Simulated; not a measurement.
# Fe on the Ga site in GaP: how the atoms around it move

Fe on the Ga site in GaP, a crystal with space group F4̄3m: neutral, in a supercell of 64 atoms whose total spin moment was set to 5 μB. The atoms were relaxed with PBEsol.

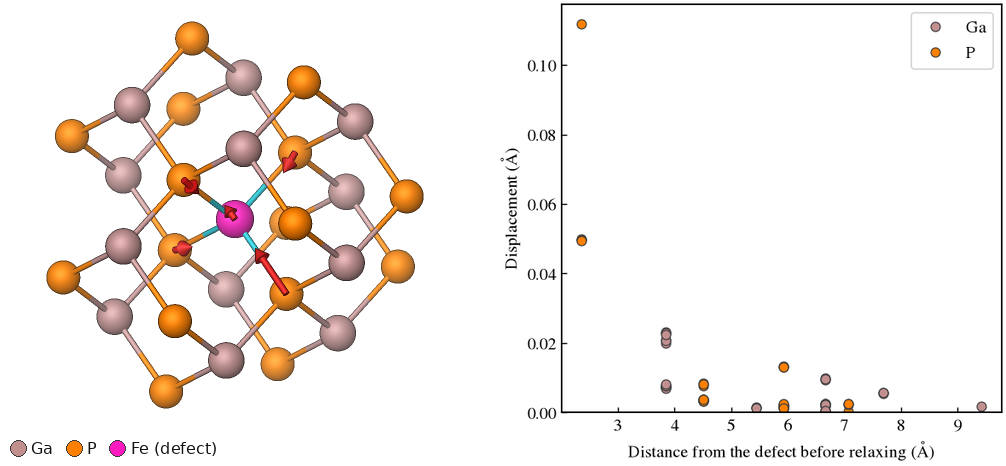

Left: the surroundings of the defect before relaxing, with arrows 13 times as long as the displacements. Right: how far each other atom moves.

The nearest neighbours of the Fe atom are four P. Their distance from it shrinks from 2.35 to 2.29 Å on average. The largest displacement of another atom is 0.11 Å; beyond 5.4 Å, half the shortest distance between a defect and its periodic image, no atom moves by more than 0.02 Å.

Run time: 7.6 min on 4 threads of Arm Neoverse V1, shared host (relaxation of atoms, PBEsol, spin-polarised, Ga31FeP32, 64 atoms, k-mesh 1×1×1, cutoff 420 eV).
